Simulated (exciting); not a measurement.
# Ag L₃-edge absorption of AgI, all-electron BSE, part 2 of 3

Aim: the Ag L₃ absorption edge of AgI with the electron–hole interaction treated explicitly, and what each term of the kernel does.

exciting sodium; X-ray absorption, core-level Bethe-Salpeter equation, exchange and statically screened direct term, Tamm-Dancoff, all-electron LAPW+lo LDA.

So far. Step 3 (A richer basis for the empty states): Against the first ground state the total energy moves by -4 meV an atom and the gap by -0.01 eV.

### Step 4. Screening, kernels and BSE for Ag atom 3

The absorber has 3 I at 2.98 Å, 1 I at 3.18 Å and 2 I at 3.21 Å (distorted octahedral, site symmetry m).

The input, input.xml:

```
<input>
  <title>AgI</title>
  <structure speciespath="." autormt="false" epslat="1.0e-5">
    <crystal>
      <basevect>8.2198815625 0.0000000000 0.0000000000</basevect>
      <basevect>0.0000000000 8.3079295718 0.0000000000</basevect>
      <basevect>-0.3162022032 0.0000000000 11.5175254590</basevect>
    </crystal>
    <species speciesfile="I.xml" rmt="2.300">
      <atom coord="0.2815470000 0.2500000000 0.7413500000"/>
      <atom coord="0.7184530000 0.7500000000 0.2586500000"/>
    </species>
    <species speciesfile="Ag.xml" rmt="2.300">
      <atom coord="0.8188630000 0.7500000000 0.7767440000"/>
      <atom coord="0.1811370000 0.2500000000 0.2232560000"/>
    </species>
  </structure>
  <groundstate do="skip" xctype="LDA_PW" ngridk="4 3 3" rgkmax="7" gmaxvr="14" nempty="8" swidth="0.001" maxscl="100" epsengy="1e-5"/>
  <xs xstype="BSE" ngridk="3 3 2" ngridq="3 3 2" vkloff="0.097 0.273 0.493" rgkmax="7" nempty="43" gqmax="3" lmaxapwwf="5" lmaxemat="3" broad="0.04410" tevout="true">
    <energywindow intv="120.200 121.817" points="439"/>
    <screening screentype="full" nempty="72"/>
    <BSE xas="true" xasspecies="2" xasatom="1" xasedge="L3" bsetype="singlet" nstlxas="1 39"/>
    <qpointset>
      <qpoint>0 0 0</qpoint>
    </qpointset>
    <plan>
      <doonly task="xsgeneigvec"/>
      <doonly task="writepmatxs"/>
      <doonly task="scrgeneigvec"/>
      <doonly task="scrwritepmat"/>
      <doonly task="screen"/>
      <doonly task="scrcoulint"/>
    </plan>
  </xs>
</input>
```

The input, input.xml for the exchange start (cutoff and plan only):

```
  gqmax="2"
  <plan>
    <doonly task="exccoulint"/>
  </plan>
```

The input, input.xml for the last start (plan only):

```
  <plan>
    <doonly task="bse"/>
  </plan>
```

Run with:

```
OMP_NUM_THREADS=1 mpirun -n 4 exciting
OMP_NUM_THREADS=1 mpirun -n 4 exciting
OMP_NUM_THREADS=4 exciting
```

Numbers of over 12 decimals in the logs are rounded to 6 here.

What it wrote:

```text
| EXCITING SODIUM started for task xsgeneigvec ( 301)                          =
One-shot GS runs for BSE calculations
One-shot GS runs for k+qmt/2 grids
Info(xsgeneigvec): Generating eigenvectors for Q-point      1
Info(xsgeneigvec): Generation of eigenvectors finished
| EXCITING SODIUM started for task writepmatxs ( 320)                          =
Info(writepmatxs): Momentum matrix elements finished
| EXCITING SODIUM started for task scrgeneigvec ( 401)                         =
One-shot GS runs for BSE calculations
One-shot GS runs for k+qmt/2 grids
Info(xsgeneigvec): Generating eigenvectors for Q-point      1
Using screening GS parameters.
Info(xsgeneigvec): Generation of eigenvectors finished
| EXCITING SODIUM started for task scrwritepmat ( 420)                         =
Info(writepmatxs): Momentum matrix elements finished
Info(scrwritepmat): Momentum matrix elements for screening finished
| EXCITING SODIUM started for task screen ( 430)                               =
Info(screenlauncher): Calculating screening for unshifted q-grid.
Info(screenlauncher): Number of q points:       8
Info(screenlauncher): lowest (partially)  unoccupied state:     37
Info(screenlauncher): highest (partially) occupied state  :     36
Info(screenlauncher): number of occupied states considered:   36
Info(screenlauncher): number of unoccupied states considered:   73
Info(screenlauncher): Starting loop over q-points
Info(screenlauncher): Screening for unshifted q-grid finished
Info(screenlauncher): Screening finished
| EXCITING SODIUM started for task scrcoulint ( 440)                           =
Info(scrcoulintlauncher): Setting up screened Coulomb interaction matrix W.
Info(scrcoulintlauncher): Using momentum transfer vectors from list :   1 to  1
Info(scrcoulintlauncher): Calculating screened Coulomb interaction matrix W
Info(scrcoulintlauncher): Momentum transfer list index: iqmt=  1
Info(scrcoulintlauncher): Momentum transfer: vqmtl=   0.000   0.000   0.000
Info(scrcoulintlauncher): Calculating RR block of W
Info(scrcoulint): Inspecting occupations...
Info(setranges_modxs): Number of non-reduced k-points:       18
Info(setranges_modxs): Number of states considered:       80
Info(setranges_modxs): Number of (partially) occupied states:       28
Info(setranges_modxs): Highest (partially) occupied states:       36
Info(setranges_modxs): Number of (partially) unoccupied states:       44
Info(setranges_modxs): Lowest (partially) unoccupied states:       37
Info(scrcoulint): Selecting transitions...
Info(select_transitions): Inspecting transitions in the  band interval:
  lowest occupied state:   7
  highest occupied state:  10
  lowest unoccupied state:  37
  highest unoccupied state:  75
  Opening gap with a scissor of:      0.000/H      0.000/eV
Info(select_transitions): Number of participating transitions:    2808
Info(scrcoulint): Size of file SCCLI will be about     0.062011 GB
Info(scrcoulint): Using q-grid
Info(scrcoulint): Number of reduced q-points:      8
Info(scrcoulint): Number of non-reduced q-points:     18
Info(scrcoulint): Calculating W(G1,G2,qr) fourier coefficients
Info(scrcoulint): Calculating W matrix elements
Info(scrcoulintlauncher): Screened coulomb interaction finished for iqmt=   1
| EXCITING SODIUM started for task exccoulint ( 441)                           =
Info(exccoulintlauncher): Setting up exchange interaction matrix V.
Info(exccoulintlauncher): Using momentum transfer vectors from list :   1 to  1
Info(exccoulintlauncher):Calculating exchange interaction matrix V
Info(exccoulintlauncher): Momentum transfer list index: iqmt=  1
Info(exccoulintlauncher): Momentum transfer: vqmtl=   0.000   0.000   0.000
Info(exccoulintlauncher): Calculating RR block of V
Info(exccoulint): Inspecting occupations...
Info(setranges_modxs): Number of non-reduced k-points:       18
Info(setranges_modxs): Number of states considered:       80
Info(setranges_modxs): Number of (partially) occupied states:       28
Info(setranges_modxs): Highest (partially) occupied states:       36
Info(setranges_modxs): Number of (partially) unoccupied states:       44
Info(setranges_modxs): Lowest (partially) unoccupied states:       37
Info(exccoulint): Selecting transitions...
Info(select_transitions): Inspecting transitions in the  band interval:
  lowest occupied state:   7
  highest occupied state:  10
  lowest unoccupied state:  37
  highest unoccupied state:  75
  Opening gap with a scissor of:      0.000/H      0.000/eV
Info(select_transitions): Number of participating transitions:    2808
Info(exccoulint): Size of file EXCLI will be about     0.062011 GB
Info(exccoulint): Generating plane wave matrix elements for momentum transfer iqmt=   1
  Timing (in seconds)	   :     562.488
Info(exccoulint): Generating V matrix elements
Info(exccoulint): Zeroing Coulomb potential at G+qmt index:  1
Info(exccoulintlauncher): Exchange interaction finished for iqmt=   1
| EXCITING SODIUM started for task bse ( 445)                                  =
Info(bselauncher): Init time:    2.907521
Info(bselauncher): Setting up and diagonalizing BSE Hamiltonian.
Info(bselauncher): Using momentum transfer vectors from list :   1 to  1
Info(bselauncher): Distributing qmt-points over   1 processes.
Info(bselauncher): BSE type: singlet
Info(bselauncher): Momentum transfer list index: iqmt=  1
Info(bselauncher): Momentum transfer: vqmtl=   0.000   0.000   0.000
Info(bse): Inspecting occupations...
Info(setranges_modxs): Number of non-reduced k-points:       18
Info(setranges_modxs): Number of states considered:       80
Info(setranges_modxs): Number of (partially) occupied states:       28
Info(setranges_modxs): Highest (partially) occupied states:       36
Info(setranges_modxs): Number of (partially) unoccupied states:       44
Info(setranges_modxs): Lowest (partially) unoccupied states:       37
Info(select_transitions): Inspecting transitions in the  band interval:
  lowest occupied state:   7
  highest occupied state:  10
  lowest unoccupied state:  37
  highest unoccupied state:  75
  Opening gap with a scissor of:      0.000/H      0.000/eV
Info(select_transitions): Number of participating transitions:    2808
Info(bse): Selecting transitions...
Info(bse):bsegap (eV):  3283.660738
Info(bse): Assembling BSE matrix
  RR/RA blocks of global BSE-Hamiltonian:
  Size of the Hamiltonian:    2808
  Number of k-points:      18
  Distributing matrix to   1 processes
  Local matrix shape   2808 x  2808
Info(bse): max local RAM needed for BSE matrices ~     0.117494 GB
Info(setup_bse_block): Setting up RR part of hamiltonian
Info(setup_bse_block): Singlet spin state
Info(bse): Diagonalizing RR Hamiltonian (TDA)
Info(bse): Invoking Lapack routine ZHEEVR
      2808 eigen solutions found in the interval:
         i1=       1 i2=    2808
Info(bse): Writing excition energies and oscillator strengths to text file.
Info(makespectrum_dist): Making spectrum using formula for coupling with time reversed AR basis.
Info(makespectrum_dist): Using formalism for vanishing momentum transfer.
Info(writederived): Writing quantities derived from the macroscopic dielectric function.
Info(bselauncher): Spectrum finished for iqmt=  1
Info(bselauncher): All done for BSE type singlet
```

It took 17 min on 4 MPI ranks of Intel Xeon at 2.50GHz (Skylake/Cascade Lake), shared host.

Wall time by task: xsgeneigvec 11 s, writepmatxs 13 s, scrgeneigvec 7.1 s, scrwritepmat 8.3 s, screen 3 min, scrcoulint 2.8 min, exccoulint 9.5 min, bse 32 s.

The Ag L₃ spectrum of Ag atom 3 (energy from the Kohn–Sham onset, core level to the lowest empty state found on the meshes used, 3282.81 eV; the ground-state mesh sets it, and the shifted mesh has its lowest transition 0.85 eV above it; Im ε scaled to the maximum of the singlet run; cut below the end of the band set):

```
E (eV)  isotropic  ε ∥ x  ε ∥ y  ε ∥ z
  -7.0       0.03   0.03   0.03   0.03
  -6.0       0.03   0.03   0.04   0.03
  -5.0       0.04   0.04   0.04   0.04
  -4.0       0.05   0.05   0.05   0.05
  -3.0       0.07   0.07   0.07   0.06
  -2.0       0.09   0.09   0.10   0.09
  -1.0       0.14   0.15   0.16   0.13
   0.0       0.25   0.25   0.27   0.21
   1.0       0.35   0.35   0.36   0.34
   2.0       0.42   0.43   0.41   0.43
   3.0       0.48   0.48   0.47   0.51
   4.0       0.68   0.66   0.67   0.70
   5.0       0.83   0.81   0.84   0.85
   6.0       0.85   0.85   0.84   0.85
   7.0       0.82   0.84   0.82   0.81
   8.0       0.84   0.87   0.86   0.81
   9.0       0.84   0.85   0.87   0.78
  10.0       0.87   0.88   0.89   0.85
  11.0       0.95   0.94   0.95   0.96
  12.0       0.99   0.97   0.97   1.03
  13.0       0.99   0.97   0.96   1.04
  14.0       1.00   0.99   0.98   1.02
  15.0       0.99   0.98   1.01   0.99
  16.0       0.92   0.91   0.94   0.89
  17.0       0.79   0.82   0.78   0.77
  18.0       0.72   0.73   0.71   0.71
  19.0       0.71   0.72   0.71   0.69
```

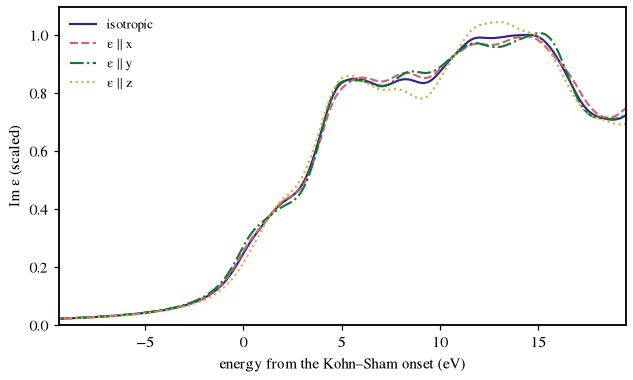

The Ag L₃ edge of Ag atom 3.

Maxima (height): 5.7 eV (0.85), 8.2 eV (0.85) and 14.5 eV (1.00).

The Hamiltonian has 2808 rows. The lowest groups of eigenvalues and the brightest ones, on the scale above (the program counts from the shifted mesh's onset, 0.85 eV higher). Core spinors bring spin-forbidden partners, so dark means forbidden by spin or by symmetry, and the shifted mesh splits states that symmetry would keep together:

```
energy (eV)  states within 10 meV  relative strength
      0.238                     4               1.00
      0.558                     4              0.042
      0.690                     4               0.30
      0.939                     4              0.017
      0.957                     4              0.065
      1.003                     4              0.100
      4.462                     4               0.85
      4.639                     4               0.59
      7.613                     4               0.47
      9.880                     4               0.50
     10.712                     6               0.63
     11.487                     8               0.47
```

### Step 5. Independent particles

input.xml, as its differences from that of step 4:

```diff
@@ -21,3 +21,3 @@
     <screening screentype="full" nempty="72"/>
-    <BSE xas="true" xasspecies="2" xasatom="1" xasedge="L3" bsetype="singlet" nstlxas="1 39"/>
+    <BSE xas="true" xasspecies="2" xasatom="1" xasedge="L3" bsetype="IP" nstlxas="1 39"/>
     <qpointset>
@@ -26,8 +26,3 @@
     <plan>
-      <doonly task="xsgeneigvec"/>
-      <doonly task="writepmatxs"/>
-      <doonly task="scrgeneigvec"/>
-      <doonly task="scrwritepmat"/>
-      <doonly task="screen"/>
-      <doonly task="scrcoulint"/>
+      <doonly task="bse"/>
     </plan>
```

Run with:

```
OMP_NUM_THREADS=4 exciting
```

What it wrote:

```text
| EXCITING SODIUM started for task bse ( 445)                                  =
Info(bselauncher): Init time:    2.723450
Info(bselauncher): Setting up and diagonalizing BSE Hamiltonian.
Info(bselauncher): Using momentum transfer vectors from list :   1 to  1
Info(bselauncher): Distributing qmt-points over   1 processes.
Info(bselauncher): BSE type: IP
Info(bselauncher): Momentum transfer list index: iqmt=  1
Info(bselauncher): Momentum transfer: vqmtl=   0.000   0.000   0.000
Info(bse): Inspecting occupations...
Info(setranges_modxs): Number of non-reduced k-points:       18
[...]
highest unoccupied state:  75
  Opening gap with a scissor of:      0.000/H      0.000/eV
Info(select_transitions): Number of participating transitions:    2808
Info(bse): Selecting transitions...
Info(bse):bsegap (eV):  3283.660738
Info(bse): IP requested, nothing much to do
Info(bse): Writing excition energies and oscillator strengths to text file.
Info(makespectrum_dist): Making spectrum using formula for coupling with time reversed AR basis.
Info(makespectrum_dist): Using formalism for vanishing momentum transfer.
Info(writederived): Writing quantities derived from the macroscopic dielectric function.
Info(bselauncher): Spectrum finished for iqmt=  1
Info(bselauncher): All done for BSE type IP
```

Wall time 4.5 s (4 threads).

Maxima (height): 16.1 eV (1.07). Against the singlet run the r.m.s. difference is 20 %. Moving the earlier curve by +2.0 eV leaves 9 %. The highest maximum lies at 16.1 eV (1.07), against 14.5 eV (1.00).

### Step 6. Exchange alone

input.xml, as its differences from that of step 5:

```diff
@@ -21,3 +21,3 @@
     <screening screentype="full" nempty="72"/>
-    <BSE xas="true" xasspecies="2" xasatom="1" xasedge="L3" bsetype="IP" nstlxas="1 39"/>
+    <BSE xas="true" xasspecies="2" xasatom="1" xasedge="L3" bsetype="RPA" nstlxas="1 39"/>
     <qpointset>
```

Run with:

```
OMP_NUM_THREADS=4 exciting
```

What it wrote:

```text
| EXCITING SODIUM started for task bse ( 445)                                  =
Info(bselauncher): Init time:    2.429134
Info(bselauncher): Setting up and diagonalizing BSE Hamiltonian.
Info(bselauncher): Using momentum transfer vectors from list :   1 to  1
Info(bselauncher): Distributing qmt-points over   1 processes.
Info(bselauncher): BSE type: RPA
Info(bselauncher): Momentum transfer list index: iqmt=  1
Info(bselauncher): Momentum transfer: vqmtl=   0.000   0.000   0.000
Info(bse): Inspecting occupations...
Info(setranges_modxs): Number of non-reduced k-points:       18
[...]
Info(setup_bse_block): Setting up RR part of hamiltonian
Info(setup_bse_block): Using RPA approximation
Info(bse): Diagonalizing RR Hamiltonian (TDA)
Info(bse): Invoking Lapack routine ZHEEVR
      2808 eigen solutions found in the interval:
         i1=       1 i2=    2808
Info(bse): Writing excition energies and oscillator strengths to text file.
Info(makespectrum_dist): Making spectrum using formula for coupling with time reversed AR basis.
Info(makespectrum_dist): Using formalism for vanishing momentum transfer.
Info(writederived): Writing quantities derived from the macroscopic dielectric function.
Info(bselauncher): Spectrum finished for iqmt=  1
Info(bselauncher): All done for BSE type RPA
```

The job ended after 63 s (4 threads).

Maxima (height): 16.1 eV (1.07). The spectrum is that of the independent-particle run within 1 %.

(Continued in part 3 of 3.)

[Banner, clock and machine lines of the logs are left out without a mark of their own.]

[Logs are printed without paths, hosts, clocks, repeated set-up lines and the standing remarks that a program may print on its own settings, such as how far it seeks lower states.]

[Hosts, paths, dates, database ids (printed as entryN), source tags and the programs' standing remarks are cut or masked in the printed files.]
